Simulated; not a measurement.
**(KCl)2 ring (K₂Cl₂): reading failed and doubtful runs**

3 inputs were typed for (KCl)2 ring (K₂Cl₂). Each is run as it stands; the log then has to tell whether the result can be used.

The runs use an electronic-structure code, Gaussian basis; the settings change from run to run.

### Step 1. The molecule

The geometry comes from an earlier relaxation with PBE0-D4 in a triple-zeta def2 set; it is a stationary point.

4 atoms, charge 0, spin multiplicity 1.

Atoms are counted from 1 here; the program's logs count them from 0.

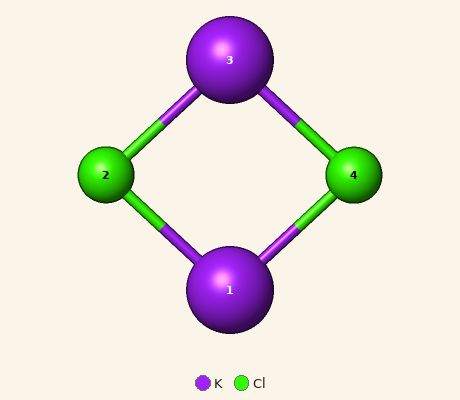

The geometry (potassium purple, chlorine green); atoms are numbered from 1 in the order of the file.

### Step 2. Try 1

The input, in.yaml:

```yaml
crystal:
  periodic: [false, false, false]
  atoms:
    - {symbol: K, position_ang: [-1.728542, 0.485933, -0.823489]}
    - {symbol: Cl, position_ang: [-0.773900, 0.258718, 1.926405]}
    - {symbol: K, position_ang: [1.731313, -0.452030, 0.759247]}
    - {symbol: Cl, position_ang: [0.796802, -0.276728, -1.866050]}
basis:
  gaussian: {orbitals: def2-SVPD, fitting: {mean_field: cc-pVTZ-jkfit}}
magnetization: {spin_polarized: true, initial_magnetization: 0}
hamiltonian: {xc: {name: revPBE0}}
scf: {omitted_lower_state_checks: [starts]}
output: {forces: true}
```

Launch:

```
dft run in.yaml --threads 4 --pin off --events-out ev --progress --plain --max-ram 3916MiB
```

Standard output:

```text
Functional definition: revPBE0
  name "revPBE0"
  cite "Zhang & Yang, Phys. Rev. Lett. 80, 890 (1998) doi:10.1103/PhysRevLett.80.890"
  cite "Adamo & Barone, J. Chem. Phys. 110, 6158 (1999) doi:10.1063/1.478522"
  cite "Perdew, Burke & Ernzerhof, Phys. Rev. Lett. 77, 3865 (1996) doi:10.1103/PhysRevLett.77.3865"
  parameter a = 0.25
  parameter kappa = 1.245
  parameter beta = 0.06672455060314922
  exchange = (1 - a)*pbe_x(kappa = kappa, mu = beta*pi^2/3) + a*exact_x
  correlation = pbe_c(beta = beta)
these checks for a lower state are left out or cut short: starts
Error: <dir> the basis set cc-pVTZ-JKFIT has no functions for K
```

It took 0.05 s on 4 threads of Arm Neoverse V2, shared host.

What is wrong: The program refused the input. The fitting set named has no entry for an element of this molecule. Cure: leave the fitting key out, or name a set that covers all elements and suits the basis. Its coordinates are also moved off the relaxed structure.

### Step 3. Try 2

The input, in.yaml:

```yaml
crystal:
  periodic: [false, false, false]
  atoms:
    - {symbol: K, position_ang: [-1.736707, 0.473211, -0.780877]}
    - {symbol: Cl, position_ang: [-0.788897, 0.293091, 1.932234]}
    - {symbol: K, position_ang: [1.736983, -0.472179, 0.780844]}
    - {symbol: Cl, position_ang: [0.788611, -0.294114, -1.932191]}
basis:
  gaussian: {orbitals: x2c-TZVPPall, nuclear_model: gaussian}
hamiltonian: {xc: {name: HF}}
correlation: {active_space: {window: {electrons: 6, orbitals: 2}}}
scf: {omitted_lower_state_checks: [starts]}
```

The command is unchanged.

Standard output:

```text
Functional definition: HF
  name "HF"
  cite "Fock, Z. Phys. 61, 126 (1930) doi:10.1007/BF01340294"
  parent pbe
  exchange = exact_x
  correlation = 0
these checks for a lower state are left out or cut short: starts
1142 factors; integrals over basis functions are off by at most 6.7e-4 eV
mean field evaluation 1: about -57821.7519 eV, gradient 2.4e1 eV
mean field evaluation 2: about -57821.7692 eV, gradient 2.4e1 eV
mean field evaluation 4: about -57823.4480 eV, gradient 8.7e-1 eV
mean field evaluation 8: about -57823.4639 eV, gradient 1.4e-5 eV
mean field -57823.46391313 eV, -2124.9731046559 hartree, gradient 1.8e-6 eV, S^2 0.000000; 0 other end points of the search recorded, 0 dependent functions left out
reference -57823.46391313 eV, -2124.9731046559 hartree; 36, 36 occupied and 114, 114 virtual orbitals, 1142 factors
Error: 6 electrons in 2 orbitals form no window around the highest filled level of the reference
```

Wall time 0.85 s (4 threads of Arm Neoverse V2, shared host).

**Diagnosis.** The run stopped with an error. The active space doesn't fit the electrons. Cure: choose a window whose electrons and orbitals fit the reference.

### Step 4. Try 3

The input, in.yaml:

```yaml
crystal:
  periodic: [false, false, false]
  atoms:
    - {symbol: K, position_ang: [-1.736707, 0.473211, -0.780877]}
    - {symbol: Cl, position_ang: [-0.788897, 0.293091, 1.932234]}
    - {symbol: K, position_ang: [1.736983, -0.472179, 0.780844]}
    - {symbol: Cl, position_ang: [0.788611, -0.294114, -1.932191]}
basis:
  gaussian: {orbitals: def2-mTZVP}
magnetization: {spin_polarized: true, initial_magnetization: 1}
hamiltonian: {xc: {name: r2SCAN0}, dispersion: d3bjatm}
scf: {omitted_lower_state_checks: [starts]}
```

Same command.

Standard output:

```text
Error: a molecule whose nuclei and cores have a total charge of 72 cannot have a net charge of 0 together with 1 unpaired electrons
```

Wall time 0.05 s (4 threads of Arm Neoverse V2, shared host).

What is wrong: The program refused the input. The number of unpaired electrons doesn't fit the electron count. To mend it, make charge and initial_magnetization agree: an even electron count takes an even number of unpaired electrons.

### Step 5. Summary

| try | level | ended | cause | time |
| --- | --- | --- | --- | --- |
| 1 | revPBE0/def2-SVPD | refused | the fitting set named has no entry for an element of this molecule | 0.05 s |
| 2 | HF/x2c-TZVPPall | stopped by an error | the active space doesn't fit the electrons | 0.85 s |
| 3 | r2SCAN0/def2-mTZVP | refused | the number of unpaired electrons doesn't fit the electron count | 0.05 s |

**Reading.** 2 refused, 1 stopped by an error. A refusal costs next to no computing time.
